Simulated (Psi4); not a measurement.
**C2H3F (SMILES C=CF): B3LYP/6-31G(d) (spherical functions)**

What is the vertical singlet–triplet gap of C2H3F at B3LYP/6-31G* (spherical functions)? 

Program for the calculation: Psi4 1.11.

2 further runs of the same task are left out: 2 set aside as unsound or not needed.

**Measured values to compare with.**

NIST CCCBDB quotes, for the gas: dipole moment 1.43 D.

The results are compared with them further down.

### 1 The molecule

C2H3F has 6 atoms, charge 0, and is taken as a singlet. As SMILES, `C=CF`. The shape is that of a PBE0-D4/def2-TZVP optimisation.

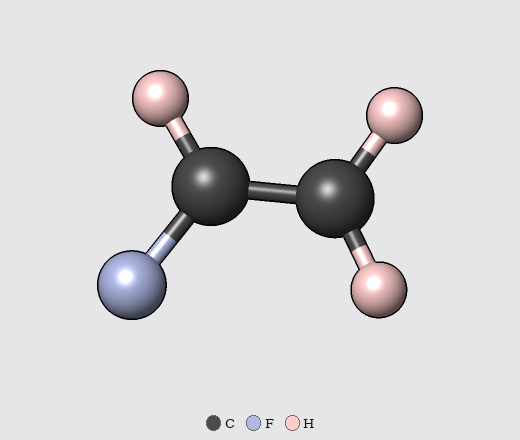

The structure, seen from a chosen angle (carbon dark grey, fluorine light blue, hydrogen pink).

### 2 A single-point energy at B3LYP/6-31G(d) (spherical functions)

Input file c2h3f.py:

```python
import psi4

psi4.set_memory(1600000000)
psi4.set_num_threads(1)
psi4.set_output_file('run.log', False)

molecule = psi4.geometry("""
0 1
C     -0.536200     0.076400    -0.442800
C      0.490000    -0.016300     0.376600
F      0.966200    -1.192400     0.795500
H     -1.043900    -0.803300    -0.816600
H     -0.880200     1.054100    -0.749700
H      1.046100     0.817400     0.790700
units angstrom
symmetry c1
no_reorient
no_com
""")

psi4.set_options({
    'basis': '6-31G*',
    'puream': True,
    'e_convergence': 1e-09,
    'd_convergence': 1e-08,
    'scf_type': 'pk',
    'dft_radial_points': 99,
    'dft_spherical_points': 590,
})

E, wfn = psi4.energy("b3lyp", molecule=molecule, return_wfn=True)
psi4.oeprop(wfn, "LOWDIN_CHARGES", "WIBERG_LOWDIN_INDICES", "MULLIKEN_CHARGES", title="B3LYP")
print('E =', round(E, 9))
```

Command:

```bash
$ python c2h3f.py
```

run.log:

```text
[...]
  Running in c1 symmetry.
[...]
  Nuclear repulsion =   67.793297819280994
[...]
  Multiplicity = 1
[...]
  Nalpha       = 12
  Nbeta        = 12
[...]
    Number of basis functions: 48
[...]
   @RKS iter   1:  -177.65929399992734   -2.77679e-01   1.13814e-02 ADIIS/DIIS
[...]
   @RKS iter  11:  -177.81674038878356   -1.98952e-13   9.33778e-10 DIIS
[...]
    Orbital Energies [Eh]
    ---------------------
    Doubly Occupied:
       1A    -24.695979     2A    -10.262329     3A    -10.176104
       4A     -1.216684     5A     -0.767521     6A     -0.603794
       7A     -0.524524     8A     -0.478695     9A     -0.451147
      10A     -0.407230    11A     -0.366054    12A     -0.260013
[...]
  @RKS Final Energy:  -177.81674038878356
   => Energetics <=
    Nuclear Repulsion Energy =             67.7932978192809941
    One-Electron Energy =                -377.7709184451136366
    Two-Electron Energy =                 150.3015310646843830
    DFT Exchange-Correlation Energy =     -18.1406508276353016
    Empirical Dispersion Energy =           0.0000000000000000
    VV10 Nonlocal Energy =                  0.0000000000000000
    Total Energy =                       -177.8167403887835576
[...]
 Multipole Moments:
 ------------------------------------------------------------------------------------
     Multipole            Electronic (a.u.)      Nuclear  (a.u.)        Total (a.u.)
 ------------------------------------------------------------------------------------
 L = 1.  Multiply by 2.5417464519 to convert [e a0] to [Debye]
 Dipole X            :        -14.3737442           14.2496688           -0.1240754
 Dipole Y            :         18.0189735          -17.5797442            0.4392293
 Dipole Z            :        -11.4268198           11.3132234           -0.1135964
 Magnitude           :                                                    0.4703416
[...]
  Mulliken Charges: (a.u.)
   Center  Symbol    Alpha    Beta     Spin     Total
       1     C     3.19126  3.19126  0.00000 -0.38252
       2     C     2.88811  2.88811  0.00000  0.22379
       3     F     4.64473  4.64473  0.00000 -0.28946
       4     H     0.42023  0.42023  0.00000  0.15955
       5     H     0.42349  0.42349  0.00000  0.15302
       6     H     0.43219  0.43219  0.00000  0.13563
   Total alpha = 12.00000, Total beta = 12.00000, Total charge = -0.00000
  Lowdin Charges: (a.u.)
   Center  Symbol    Alpha    Beta     Spin     Total
[...]
```

Standard output:

```text
E = -177.816740389
```

Run time: 7.5 s. Hardware: 1 thread of Intel Xeon Platinum 8375C at 2.90GHz (Ice Lake), shared host; peak memory 0.67 GiB.

### 3 The triplet: energy and forces at UB3LYP/6-31G(d) (spherical functions)

Input file calc.dat:

```
memory 1600 mb

molecule geom {
  0 3
  C     -0.536200     0.076400    -0.442800
  C      0.490000    -0.016300     0.376600
  F      0.966200    -1.192400     0.795500
  H     -1.043900    -0.803300    -0.816600
  H     -0.880200     1.054100    -0.749700
  H      1.046100     0.817400     0.790700
  symmetry c1
}

set globals {
  basis 6-31G*
  reference uks
  puream true
  e_convergence 1e-09
  d_convergence 1e-08
  scf_type pk
  dft_radial_points 99
  dft_spherical_points 590
  maxiter 100
}

e_tot, wfn = gradient('b3lyp', return_wfn=True)
oeprop(wfn, 'MULLIKEN_CHARGES', 'LOWDIN_CHARGES', 'WIBERG_LOWDIN_INDICES')
```

Command:

```bash
$ psi4 -i calc.dat -o calc.out -n 1
```

calc.out:

```text
[...]
  Running in c1 symmetry.
[...]
  Nuclear repulsion =   67.793297819280994
[...]
  Multiplicity = 3
[...]
  Nalpha       = 13
  Nbeta        = 11
[...]
    Number of basis functions: 48
[...]
   @UKS iter   1:  -177.49168580436987   -1.10071e-01   1.08155e-02 DIIS/ADIIS
[...]
   @UKS iter  12:  -177.64567758177256   -7.10543e-13   3.05609e-09 DIIS
[...]
   @S^2 Observed:                2.006361311E+00
[...]
    Orbital Energies [Eh]
    ---------------------
    Alpha Occupied:
       1A    -24.705803     2A    -10.236800     3A    -10.187545
       4A     -1.223603     5A     -0.800425     6A     -0.611447
       7A     -0.528217     8A     -0.490146     9A     -0.476477
      10A     -0.415935    11A     -0.370009    12A     -0.321539
      13A     -0.090223
    Alpha Virtual:
      14A      0.112373    15A      0.126337    16A      0.148485
      17A      0.235205    18A      0.332308    19A      0.493070
      20A      0.497460    21A      0.574935    22A      0.584304
      23A      0.618571    24A      0.657160    25A      0.841437
[...]
  @UKS Final Energy:  -177.64567758177256
   => Energetics <=
    Nuclear Repulsion Energy =             67.7932978192809941
    One-Electron Energy =                -377.5284908313441292
    Two-Electron Energy =                 150.2722141164784091
    DFT Exchange-Correlation Energy =     -18.1826986861878588
    Empirical Dispersion Energy =           0.0000000000000000
    VV10 Nonlocal Energy =                  0.0000000000000000
    Total Energy =                       -177.6456775817725600
[...]
 Multipole Moments:
 ------------------------------------------------------------------------------------
     Multipole            Electronic (a.u.)      Nuclear  (a.u.)        Total (a.u.)
 ------------------------------------------------------------------------------------
 L = 1.  Multiply by 2.5417464519 to convert [e a0] to [Debye]
 Dipole X            :          2.2143757           -2.4216048           -0.2072291
 Dipole Y            :         -2.5992743            2.9732680            0.3739937
 Dipole Z            :          1.8498297           -2.0273148           -0.1774852
 Magnitude           :                                                    0.4629430
[...]
  -Total Gradient:
     Atom            X                  Y                   Z
    ------   -----------------  -----------------  -----------------
       1        0.163236284328    -0.003042819854     0.129941021791
       2       -0.171536253378    -0.014577176185    -0.135929191364
       3        0.003182398576     0.017072266231     0.001946298341
       4        0.002073278500    -0.001495461532     0.001696575907
       5        0.002775113424     0.000904800826     0.002176938180
       6        0.000262763201     0.001147985350     0.000162912008
[...]
  Mulliken Charges: (a.u.)
   Center  Symbol    Alpha    Beta     Spin     Total
       1     C     3.73354  2.62380  1.10974 -0.35734
       2     C     3.39127  2.44892  0.94236  0.15981
       3     F     4.69095  4.57102  0.11993 -0.26197
       4     H     0.38760  0.44395 -0.05635  0.16845
       5     H     0.38979  0.44580 -0.05601  0.16441
       6     H     0.40684  0.46652 -0.05968  0.12665
   Total alpha = 13.00000, Total beta = 11.00000, Total charge = -0.00000
  Lowdin Charges: (a.u.)
   Center  Symbol    Alpha    Beta     Spin     Total
[...]
```

Run time: 14 s. Hardware: 1 thread of Intel Xeon Platinum 8375C at 2.90GHz (Ice Lake), shared host; peak memory 0.67 GiB.

### 4 Outcome

Level: B3LYP/6-31G* (spherical functions).

```
                                        quantity          value
                           singlet: total energy  -177.81674 Eh
                          singlet: dipole moment         1.20 D
                            singlet: HOMO energy       -7.08 eV
                            singlet: LUMO energy        0.69 eV
                          singlet: HOMO–LUMO gap        7.76 eV
                           triplet: total energy  -177.64568 Eh
                          triplet: dipole moment         1.18 D
     triplet: HOMO energy (highest over α and β)       -2.46 eV
                                   triplet: ⟨S²⟩          2.006
               triplet: largest force on an atom    11.279 eV/Å
vertical energy of the triplet above the singlet       4.655 eV
```

**Reading.** At this shape the triplet lies 4.65 eV (107 kcal/mol) above the singlet. Mulliken charges (singlet) run from -0.38 on C1 to +0.22 on C2; they depend strongly on the basis. At B3LYP/6-31G*: The measured dipole moment is 1.43 D (NIST CCCBDB); the computed value is 0.23 D (16 %) too low.
